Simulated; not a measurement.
**Single-point calculation, with input and output: HfTc**

The run: single-point calculation of HfTc (Pm-3m, 2 atoms in the cell). Method and program: DFT PBE, scalar-relativistic, plane waves, PAW, no spin polarisation.

The structure derives from an entry of the Crystallography Open Database. Figures and captions count atoms from 1; the log counts them from 0 in places.

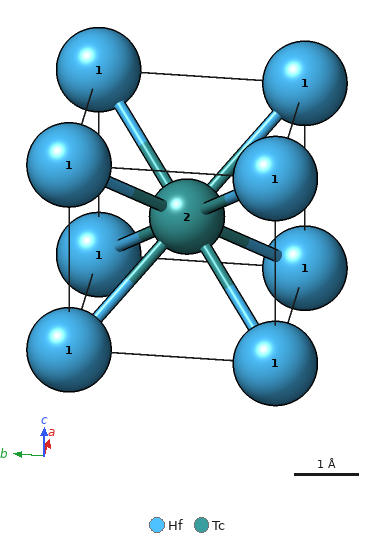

**Figure 1.** The structure (ball-and-stick view of the cell of the calculation, seen at an oblique angle; atoms are numbered from 1 in the order of the input). Near neighbours in the crystal (not all of them lie inside the picture): Hf has 8 Tc at 2.84 Å; Tc has 8 Hf at 2.84 Å.

Results in brief

```csv
quantity,value
outcome,converged
space group (tolerance 0.01 Å),Pm-3m (221)
electrons treated,41
free energy,−21120.2758 eV
Fermi energy,21.101 eV
gap on the k-point mesh,none (metallic)
pressure,−2.24 GPa
largest force (length of the vector),under 0.001 eV/Å
hardware,"8 threads of Arm Neoverse V2, 24 GiB of memory available, shared host"
wall time,0.96 s (CPU time 5.8 s)
peak memory,0.45 GiB
```

Remarks

Spin–orbit coupling is left out, which matters for Hf.

Input
```yaml
crystal:
  lattice:
    - [3.2808638672, 0.0, 0.0]
    - [0.0, 3.2808638672, 0.0]
    - [0.0, 0.0, 3.2808638672]
  atoms:
    - { symbol: Hf, position: [0.0, 0.0, 0.0] }
    - { symbol: Tc, position: [0.5, 0.5, 0.5] }
basis:
  ecutwfc: 600
  ecutrho_ratio: 5
kpoints:
  mp_grid: { grid: [10, 10, 10] }
hamiltonian:
  xc: pbe
scf:
  occupations: { method: gaussian, width: 0.05 }
output:
  forces: true
  stress: true
  eigenvalues: true
```

Run as:
```bash
dft run input.yaml --threads 8 --pin off --max-ram 15360MiB --backend cpu --events-out ev --progress --plain --runs-dir out
```

The program's output
```
Engine: dft, aarch64-unknown-linux-gnu
Pseudopotentials: kind: paw
Pseudopotential: Hf, paw, valence charge 26, recommended cutoff 420 eV (normal), Hf.paw
Pseudopotential: Tc, paw, valence charge 15, recommended cutoff 500 eV (normal), Tc.paw
Functional definition: PBE
  parameter kappa = 0.804
  parameter beta = 0.06672455060314922
  exchange = pbe_x(kappa = kappa, mu = beta*pi^2/3)
  correlation = pbe_c(beta = beta)
Crystal: 2 atoms, lattice volume = 35.315 Å³
Basis set: ecut = 600 eV, 1189 PW (Γ), exchange–correlation on 60×60×60 points (8 copies of the dense FFT grid, shifted against one another)
Bands: 25, of which v1, the nominal top of the filled ones, is band 21 counted from 1 (20 counted from 0)
Symmetry: 48 space group operations
Space group: Pm-3m (ITA 221), of the structure as read, at distance tolerance 3.3e-5 Å
k-points: 56 of 1000
Non-local potential: Hf, projectors of the file, l = 0: 3, l = 1: 2, l = 2: 2, l = 3: 3
Non-local potential: Tc, projectors of the file, l = 0: 3, l = 1: 3, l = 2: 2, l = 3: 2
PAW form: soft (Blöchl's): semilocal exchange-correlation on the pseudo side does not see the compensation charge
PAW one-centre angular grid: Hf, 590 points (default); XC on 64 Gauss nodes
PAW one-centre angular grid: Tc, 590 points (default); XC on 64 Gauss nodes
Initial density: superposition of atomic densities (chi_scale 0.1, normalization cell, long waves kept (reshape's long-wave potential 0.00 eV rms))
Initial wavefunctions: pseudopotential atomic-orbital guess
Functional: x = pbe(κ = 0.804, μ = 0.2195149727645171), c = pbe(β = 0.06672455060314922)
SCF iter   1: F=—  HF=-21120.842542 eV  |F-HF|=—  |Δ(HF+E_count)|=         —  Δρ=8.73e-2  dr2=3.53e0  ethr=3.10e-3  ⟨swp⟩=4.6  Hψ=4938  notcnv=0
preconditioner: auto → Kerker (q_TF=auto, 2.797 Å⁻¹)  [metal: Δε(μ)=0.025 eV  Ē_g=18.873 eV  σ=0.050 eV  W_gap=0.27  n_scr=18 (ndim 8)  ℏωp=38.0 eV  f_vac=0.000  D(μ)=1.47/eV (n_scr^D=18)]
SCF iter   2: F=—  HF=-21120.391187 eV  |F-HF|=—  |Δ(HF+E_count)|=   4.51e-1  Δρ=4.34e-2  dr2=7.78e-1  ethr=3.10e-3  ⟨swp⟩=2.0  Hψ=2074  notcnv=0  defer=16
SCF iter   3: F=—  HF=-21120.277455 eV  |F-HF|=—  |Δ(HF+E_count)|=   1.14e-1  Δρ=6.40e-3  dr2=1.31e-2  ethr=1.90e-3  ⟨swp⟩=2.0  Hψ=1914  notcnv=0  defer=15
SCF iter   4: F=—  HF=-21120.281383 eV  |F-HF|=—  |Δ(HF+E_count)|=   3.93e-3  Δρ=3.36e-3  dr2=3.29e-3  ethr=3.19e-5  ⟨swp⟩=2.1  Hψ=2951  notcnv=0  defer=13
SCF iter   5: F=—  HF=-21120.276099 eV  |F-HF|=—  |Δ(HF+E_count)|=   5.28e-3  Δρ=1.93e-3  dr2=1.50e-3  ethr=8.02e-6  ⟨swp⟩=2.0  Hψ=2465  notcnv=0  defer=13
SCF iter   6: F=—  HF=-21120.275904 eV  |F-HF|=—  |Δ(HF+E_count)|=   1.95e-4  Δρ=8.63e-4  dr2=4.96e-4  ethr=3.66e-6  ⟨swp⟩=2.0  Hψ=2410  notcnv=0  defer=13
SCF iter   7: F=—  HF=-21120.275858 eV  |F-HF|=—  |Δ(HF+E_count)|=   4.64e-5  Δρ=2.54e-4  dr2=4.17e-5  ethr=1.21e-6  ⟨swp⟩=1.6  Hψ=1433  notcnv=0  defer=13
SCF iter   8: F=—  HF=-21120.275847 eV  |F-HF|=—  |Δ(HF+E_count)|=   1.07e-5  Δρ=2.33e-5  dr2=2.94e-7  ethr=1.02e-7  ⟨swp⟩=3.0  Hψ=2141  notcnv=0  defer=13
SCF iter   9: F=-21120.275847 eV  HF=-21120.275847 eV  |F-HF|=6.34e-9  |Δ(HF+E_count)|=   7.09e-9  Δρ=4.24e-6  dr2=4.00e-9  ethr=2.44e-10  ⟨swp⟩=5.4  Hψ=5479  notcnv=0
SCF 1 converged in 9 iterations: F = -21120.275847 eV  dr2 = 4.00e-9
  greatest PAW one-centre occupation: 0.999 electrons in one spin orbital (limit 2), on the Hf atom at site 0 (counted from 0), in its partial waves of l = 0
```

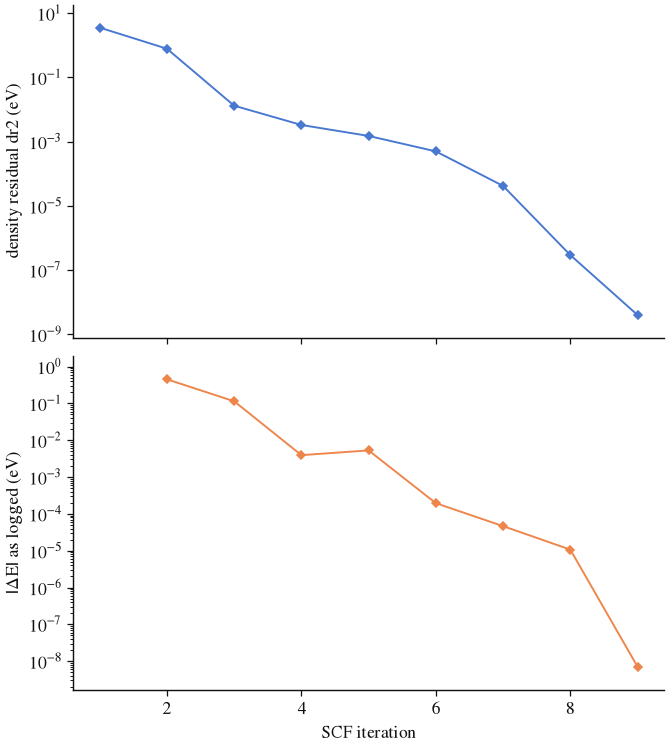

**Figure 2.** Convergence of the self-consistent field: density residual dr2 and size of the energy change against the SCF iteration. The residual falls at every step.

```
SCF converged after 9 iterations
Free energy (F): -21120.275847 eV
Harris-Foulkes:  -21120.275847 eV  (|F-HF|=6.34e-9)
Internal energy: -21120.272156 eV  (E = F + TS)
E sigma→0 (E₀):  -21120.274001 eV
Entropy (-TS):   -0.003691 eV (-1.846 meV/atom)
Fermi energy:    21.101235 eV
--- Per-component energies (eV) ---
  E_band       = 30.399662
  E_kinetic    = 1049.973350
  E_local      = -6165.400412  (includes V_loc(G=0)·N_el)
  E_nonlocal   = -957.785324
  E_hartree    = 2682.988101
  E_xc         = -540.391160
  E_vxc        = -562.165561  (∫ρ·V_xc dr)
  E_paw        = -10206.976074  (= ΣΔE_a)
  E_vpaw       = 1299.802811  (= ΣTr[D̂ρ^β])
  E_aug_tail   = -0.000002  (compensation charges beyond the density's cutoff)
  E_ewald      = -6982.680634
  E_smearing   = -0.003691  (= −TS)
  E_closure    = -0.000000  (closes the sum)
  Σ components = -21120.275847   (vs F -21120.275847, Δ=0.00e0)
--- Forces (eV/Å), atoms counted from 1 ---
  atom   1  Hf    -0.00000000     0.00000000     0.00000000
  atom   2  Tc    -0.00000000    -0.00000000    -0.00000000
  max |Σ_I F_I| component: 1.16e-29 eV/Å
--- Stress (GPa, compression-positive) ---
       -2.241805      -0.000000       0.000000
        0.000000      -2.241805      -0.000000
        0.000000       0.000000      -2.241805
  P = ⅓ Tr σ = -2.2418 GPa (-22.418 kbar)
--- Band table (eV; the first three rows and the last of 56) ---
  k-point 0: bands = ["-44.7920", "-39.9022", "-16.8319", "-16.8319", "-16.8319", "-8.4573", "-8.4573", "-8.4573", "10.1389", "10.1389", "10.1389", "10.1488", "10.1488", "10.1488", "10.1619", "14.2458", "17.3439", "17.3439", "20.8980", "20.8980", "20.8980", "24.4216", "24.4216", "27.6657", "27.6657"]
  k-point 1: bands = ["-44.7911", "-39.9013", "-16.8416", "-16.8301", "-16.8301", "-8.4921", "-8.4574", "-8.4574", "10.1368", "10.1399", "10.1399", "10.1451", "10.1494", "10.1494", "10.1605", "14.4585", "17.4511", "17.5027", "20.8705", "20.8705", "20.9658", "24.1488", "24.5068", "26.7884", "26.7884"]
  k-point 2: bands = ["-44.7888", "-39.8990", "-16.8668", "-16.8253", "-16.8253", "-8.5820", "-8.4575", "-8.4575", "10.1314", "10.1357", "10.1408", "10.1408", "10.1526", "10.1526", "10.1570", "15.0664", "17.7656", "17.9156", "20.8112", "20.8112", "21.1558", "23.4315", "24.6722", "25.4915", "25.4915"]
  k-point 55: bands = ["-44.7683", "-39.8661", "-16.9147", "-16.9147", "-16.9147", "-8.7443", "-8.7443", "-8.7443", "10.1331", "10.1331", "10.1331", "10.1399", "10.1634", "10.1634", "10.1634", "19.3539", "19.3539", "19.3539", "20.3177", "20.3177", "20.3177", "22.9086", "22.9086", "28.0147", "28.0147"]
```

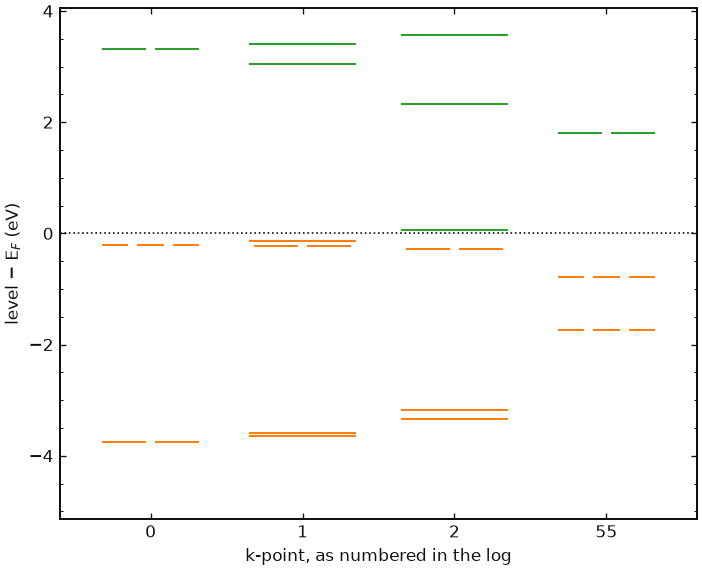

**Figure 3.** Kohn–Sham levels near the Fermi level (dotted) at the few k-points that the log prints; levels within 0.02 eV of each other stand side by side. The system is metallic on the full mesh.
